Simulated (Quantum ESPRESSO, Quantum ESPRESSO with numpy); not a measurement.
# CaS (Oldhamite): band edges, effective masses and transport, part 4 of 4

How do electrons and holes move in CaS (Oldhamite)? Find the band edges, their curvature and the transport coefficients against doping.

Quantum ESPRESSO 7.5; DFT LDA, scalar-relativistic, plane waves, PseudoDojo norm-conserving pseudopotentials.

So far, gap on the ground-state mesh (eV): step 2 (a first look on a coarse mesh) 2.14; step 3 (ground state) 2.14.

The database entry behind the starting cell differs from later determinations by our own check (0.1 to 0.3 % short, probably kX units), so it need not match the best structure at ambient conditions.

### 6. Boltzmann transport at constant relaxation time

Boltzmann transport with one relaxation time: doping only moves the chemical potential, and τ drops out of the Seebeck and Hall coefficients.

This step: DFT LDA, scalar-relativistic, plane waves, PseudoDojo norm-conserving pseudopotentials (Quantum ESPRESSO with numpy post-processing).

Numbers from this step:

```yaml
hole_density_of_states_mass_at_300_k: 1.6 m_e, all valleys
electron_density_of_states_mass_at_300_k: 1.05 m_e, all valleys; rough where light
gap_used: 2.142 eV
```

Rigid bands, constant relaxation time; rows that the mesh does not resolve are left out; x, y and z agree. Transport, by row, the first 40 of 48 rows:

```tsv
T (K)	doping (cm^-3, + holes)	mu - E_VBM (eV)	S x (uV/K)	sigma/tau x (1/(Ω m s))	kappa_e/tau x (W/(m K s))	S² sigma/tau x (W/(m K² s))	R_H, B along z (cm³/C)	Lorenz number (1e-8 V²/K²)	conductivity mass (m_e)	minority/majority carriers	mean S with tau ~ 1/DOS (uV/K)
300	-1.00e21	2.467	-32.1	6.01e19	4.30e14	6.20e10	-0.00549	2.39	0.469	1.80e-43	-18.1
300	-3.00e20	2.289	-69.8	1.92e19	1.30e14	9.39e10	-0.0183	2.25	0.439	6.00e-40	-45.9
300	-1.00e20	2.207	-129	6.58e18	4.07e13	1.10e11	-0.0546	2.06	0.428	4.30e-38	-95.7
300	-3.00e19	2.154	-215.8	2.00e18	1.16e13	9.30e10	-0.182	1.93	0.423	1.10e-36	-173.9
300	-1.00e19	2.119	-304.7	6.69e17	3.78e12	6.21e10	-0.546	1.88	0.421	1.30e-35	-259.5
300	-3.00e18	2.086	-406.4	2.01e17	1.12e12	3.32e10	-1.82	1.86	0.421	1.50e-34	-359.8
300	-1.00e18	2.057	-500.4	6.70e16	3.74e11	1.68e10	-5.46	1.86	0.42	1.40e-33	-453.4
300	-1.00e17	1.997	-698.5	6.70e15	3.73e10	3.27e9	-54.6	1.86	0.42	1.40e-31	-651.4
300	1.00e17	0.161	755.9	3.41e15	1.89e10	1.95e9	81	1.85	0.827	1.40e-31	703.5
300	1.00e18	0.1014	557.6	3.41e16	1.90e11	1.06e10	8.1	1.85	0.827	1.40e-33	505.4
300	3.00e18	0.0726	463.3	1.02e17	5.69e11	2.19e10	2.7	1.86	0.827	1.60e-34	411.3
300	1.00e19	0.0403	360.7	3.40e17	1.90e12	4.43e10	0.809	1.86	0.828	1.30e-35	309.7
300	3.00e19	0.0086	269.3	1.02e18	5.76e12	7.37e10	0.269	1.89	0.831	1.30e-36	220.6
300	1.00e20	-0.0336	175.4	3.36e18	1.97e13	1.03e11	0.0803	1.96	0.84	7.60e-38	132.7
300	3.00e20	-0.0909	103	9.77e18	6.20e13	1.04e11	0.0266	2.11	0.865	2.80e-39	68.1
300	1.00e21	-0.2027	51	2.95e19	2.05e14	7.68e10	0.00809	2.32	0.955	1.10e-41	25.1
600	-1.00e21	2.46	-63.7	5.95e19	8.09e14	2.41e11	-0.0055	2.27	0.474	3.40e-22	-37.7
600	-3.00e20	2.274	-126.1	1.89e19	2.33e14	3.01e11	-0.0183	2.05	0.446	4.10e-20	-90.3
600	-1.00e20	2.176	-204.1	6.44e18	7.43e13	2.68e11	-0.0548	1.92	0.437	8.10e-19	-162.2
600	-3.00e19	2.099	-301.2	1.95e18	2.18e13	1.77e11	-0.182	1.86	0.434	1.20e-17	-255.8
600	-1.00e19	2.038	-393.8	6.51e17	7.19e12	1.01e11	-0.547	1.84	0.433	1.20e-16	-347.3
600	-3.00e18	1.974	-496.8	1.95e17	2.15e12	4.82e10	-1.82	1.84	0.433	1.40e-15	-449.9
600	-1.00e18	1.916	-591.3	6.52e16	7.17e11	2.28e10	-5.47	1.83	0.432	1.20e-14	-544.2
600	-1.00e17	1.797	-789.6	6.52e15	7.16e10	4.06e9	-54.7	1.83	0.432	1.20e-12	-742.5
600	1.00e17	0.3797	848.4	3.21e15	3.49e10	2.31e9	80.8	1.81	0.878	1.20e-12	794.2
600	1.00e18	0.2606	650	3.21e16	3.49e11	1.36e10	8.08	1.81	0.878	1.20e-14	595.8
600	3.00e18	0.2036	555.4	9.63e16	1.05e12	2.97e10	2.69	1.81	0.878	1.40e-15	501.3
600	1.00e19	0.1406	452.1	3.21e17	3.49e12	6.55e10	0.808	1.82	0.879	1.20e-16	398.1
600	3.00e19	0.0816	358.5	9.59e17	1.05e13	1.23e11	0.269	1.83	0.881	1.30e-17	305.1
600	1.00e20	0.0119	258.5	3.17e18	3.54e13	2.12e11	0.0808	1.86	0.889	1.00e-18	206.7
600	3.00e20	-0.0653	173.7	9.26e18	1.08e14	2.79e11	0.0269	1.95	0.912	7.60e-20	124.8
600	1.00e21	-0.1891	98.2	2.84e19	3.64e14	2.74e11	0.00818	2.14	0.991	2.10e-21	54.2
900	-1.00e21	2.448	-92.7	5.86e19	1.14e15	5.04e11	-0.0055	2.16	0.481	6.00e-15	-58.3
900	-3.00e20	2.248	-168.2	1.86e19	3.27e14	5.25e11	-0.0183	1.96	0.456	2.60e-13	-126.3
900	-1.00e20	2.129	-253	6.29e18	1.06e14	4.03e11	-0.0549	1.87	0.448	3.60e-12	-207.2
900	-3.00e19	2.024	-353	1.90e18	3.14e13	2.37e11	-0.183	1.84	0.445	4.70e-11	-305.4
900	-1.00e19	1.935	-446.5	6.34e17	1.04e13	1.26e11	-0.549	1.83	0.444	4.40e-10	-398.4
900	-3.00e18	1.84	-549.9	1.90e17	3.12e12	5.76e10	-1.83	1.82	0.444	5.00e-9	-501.6
900	-1.00e18	1.755	-644.5	6.35e16	1.04e12	2.64e10	-5.48	1.82	0.444	4.50e-8	-596.1
900	-1.00e17	1.576	-842.8	6.35e15	1.04e11	4.51e9	-54.8	1.82	0.444	4.50e-6	-794.4
```

Mean of the diagonal. Table of Seebeck coefficient by p-type doping:

```tsv
p-type doping (cm^-3)	300 K (μV/K)	600 K (μV/K)	900 K (μV/K)
1.0e17	756	848	905
1.0e18	558	650	706
3.0e18	463	555	612
1.0e19	361	452	508
3.0e19	269	358	414
1.0e20	175	258	313
3.0e20	103	174	224
1.0e21	51	98.2	139
```

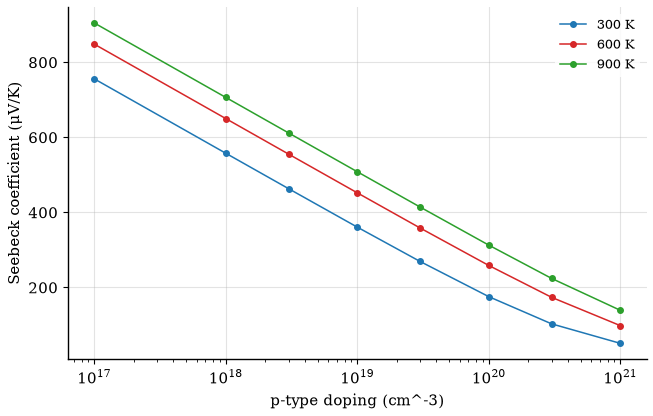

Seebeck coefficient against p-type doping.

The density of states has structure finer than the step of the table below, so its rows give means over 0.5 eV, whole bins alone (the curve runs from -1.5 to 3.64 eV). Peaks (eV: height): -1.18: 11.6.

Table of density of states by energy, zero at the valence-band maximum; means over each step:

```tsv
energy (eV)	density of states (states/eV/cell)
-1.0	4.52
-0.5	1.01
0.0	0.127
0.5	0
1.0	0
1.5	0
2.0	0.0166
2.5	0.236
3.0	0.458
```

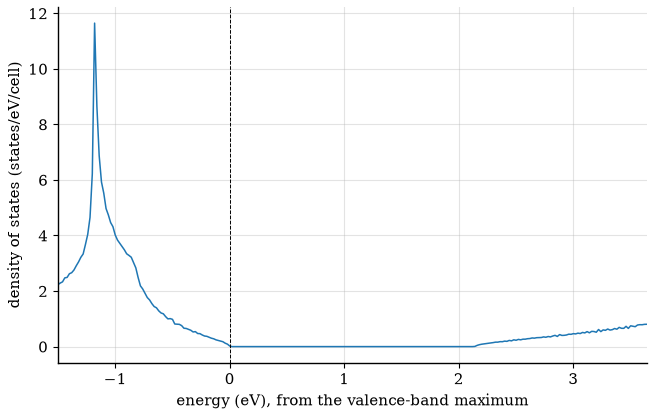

Density of states, plotted against energy.

Settings: bands on 20×20×20 points, 1607 star functions (5 a point), sums on 120×120×120; no shift of the gap.

The thermal density-of-states mass of electrons, 1.1 mₑ, agrees with 1.0 mₑ from the curvature and the valley count.

### 7. What came out

- gap: 2.142 eV, indirect
- valence-band maximum: Γ
- conduction-band minimum: X
- electron masses (mₑ): 0.299, 0.299, 1.42
- electron valleys: 3
- hole masses along [100], from the top branch down (mₑ): 1.15, 1.15, 0.214
- hole masses along [111], from the top branch down (mₑ): 0.811, 0.811, 0.253
- Seebeck coefficient at 300 K, n-type 1e19 cm⁻³ (x, y, z): -305, -305, -305 µV/K
- Seebeck coefficient at 300 K, p-type 1e19 cm⁻³ (x, y, z): 361, 361, 361 µV/K

**Reading.** CaS (Oldhamite) has an indirect gap of 2.14 eV at this level, from Γ to X, with conductivity masses of 0.41 mₑ (from the curvature) for electrons and 0.83 mₑ (thermal average) for holes. The conduction valley is strongly anisotropic: its heaviest mass is 4.7 times its lightest. The valence top is 3-fold degenerate, so holes have several branches whose masses depend on direction. At 1e20 cm⁻³ and 300 K the power factor over τ is about equal for electrons and holes. Between 1e17 and 1e18 cm⁻³ the Seebeck coefficient of holes falls by 198 µV/K, the (k/e) ln 10 = 198 µV/K a decade of a non-degenerate gas. Semilocal functionals usually give gaps that are too small, and light masses that are too light along with them. Without spin–orbit coupling the valence top is threefold; the coupling would split off one band and change the heavy-hole masses.

Measured cost of this study's runs, whether or not they are used above (Quantum ESPRESSO's pw.x, LDA, CaS, 2 atoms, cutoff 72 Ry), all on 4 MPI ranks of Intel Xeon 6975P-C (Granite Rapids), shared host:

| run | k-mesh | dense mesh | wall time |
| --- | --- | --- | --- |
| SCF | 6×6×6 | – | 2.4 s |
| SCF | 8×8×8 | – | 5.5 s |
| states at fixed density | 20×20×20 | 20×20×20 | 29 s |
| bands at fixed density | – | – | 12 s |

Each time is that of one step. Some steps read the files of earlier runs, which need not all be listed here.

[Launcher and loader lines and one remark on files are left out of these logs.]

[Logs are printed without paths, hosts, clocks, repeated set-up lines and the standing remarks that a program may print on its own settings, such as how far it seeks lower states.]

[Hosts, paths, dates, database ids (printed as entryN), source tags and the programs' standing remarks are cut or masked in the printed files.]
